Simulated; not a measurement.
**Single-point calculation, with input and output: WS2F2**

WS2F2, SMILES [F][W]([F])(=[S])=[S], computed with RKS r2SCAN/def2-TZVPP.

Some settings of this run were made unusual or wrong on purpose. The geometry comes from this level: PBE0-D4/def2-TZVP. Figures and captions count atoms from 1; the log counts them from 0 in places.

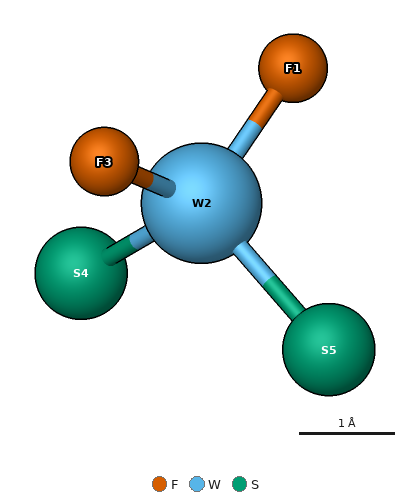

*The structure as given in the input (ball-and-stick view, seen at a tilt; atoms are numbered from 1 in the order of the input). Sticks mark near contacts.*

Bond lengths as drawn: F–W 1.84 Å and S–W 2.11 Å.

## Input file
```yaml
crystal:
  periodic: [false, false, false]
  atoms:
    - {symbol: F, position_ang: [-0.573774, -0.380919, 1.755249]}
    - {symbol: W, position_ang: [0.053658, -0.066770, 0.052383]}
    - {symbol: F, position_ang: [1.651575, -0.911510, -0.301441]}
    - {symbol: S, position_ang: [-1.390116, -0.727415, -1.339409]}
    - {symbol: S, position_ang: [0.308657, 2.012915, -0.208181]}
basis:
  gaussian: {orbitals: def2-TZVPP, final_grid: {core_spheres: 1, valence_spheres: 1, degree: 1}}
hamiltonian: {xc: {name: r2SCAN}}
output: {forces: true}
```

Command:
```bash
dft run in.yaml --threads 4 --pin off --events-out ev --progress --plain --max-ram 10444MiB
```

## What the program printed
```
Functional definition: r2SCAN
  name "r2SCAN"
  cite "Furness, Kaplan, Ning, Perdew & Sun, J. Phys. Chem. Lett. 11, 8208 (2020) doi:10.1021/acs.jpclett.0c02405"
  cite "Furness, Kaplan, Ning, Perdew & Sun, J. Phys. Chem. Lett. 11, 9248 (2020) doi:10.1021/acs.jpclett.0c03077"
  parent r2scan
  parameter k0 = 0.174
  parameter k1 = 0.065
  parameter a1 = 4.9479
  exchange = r2scan_x(k0 = k0, k1 = k1, a1 = a1)
  correlation = r2scan_c
1215 factors; their error is unknown
mean field evaluation 1: about -28932.5896 eV, gradient 5.5e1 eV
mean field evaluation 2: about -28892.6774 eV, gradient 1.6e2 eV
mean field evaluation 4: about -28935.9024 eV, gradient 2.4e1 eV
mean field evaluation 8: about -28937.2513 eV, gradient 1.2e-1 eV
mean field evaluation 16: about -29777.1823 eV, gradient 3.1e1 eV
mean field evaluation 32: about -29804.7504 eV, gradient 2.9e-5 eV
a density is far from that of the atoms, so the factors are made again for it
1816 factors; integrals over basis functions are off by at most 5.9e-5 eV
mean field evaluation 64: about -29804.4793 eV, gradient 4.1e-1 eV
mean field -29804.47999613 eV, -1095.2944376555 hartree, gradient 6.3e-5 eV, S^2 0.000000; 0 other end points of the search recorded, 0 dependent functions left out
the calculation of the forces begins
reference -29804.48000353 eV, -1095.2944379277 hartree; 32, 32 occupied and 170, 170 virtual orbitals, 1816 factors
Total energy: -29804.48000353 eV, -1095.2944379277 hartree
Atom 0 at    -0.573774    -0.380919     1.755249 Å, force   148.298130  -103.396729    27.923412 eV/Å
Atom 1 at     0.053658    -0.066770     0.052383 Å, force  -191.486066   228.347043  -266.091221 eV/Å
Atom 2 at     1.651575    -0.911510    -0.301441 Å, force    -5.689706   -66.673667   170.249194 eV/Å
Atom 3 at    -1.390116    -0.727415    -1.339409 Å, force    48.664132     9.984861    50.085682 eV/Å
Atom 4 at     0.308657     2.012915    -0.208181 Å, force     0.213511   -68.261507    17.832933 eV/Å
Dipole moment:     1.395758    -1.666322     1.940092 e Å
```

## Outcome

| quantity | value |
| --- | --- |
| outcome | converged |
| total energy | −29804.4800 eV |
| SCF solution under orbital rotations | stable |
| largest force (length of the vector) | 399.517 eV/Å |
| dipole moment | 13.99 D |
| hardware | 4 threads of Arm Neoverse V1, 23 GiB of memory available, shared host |
| wall time | 12 s (CPU time 40 s) |
| peak memory | 0.48 GiB |

## Diagnosis

The input was spoiled on purpose: grid. The program still converged; that alone doesn't make its numbers results for the intended system.
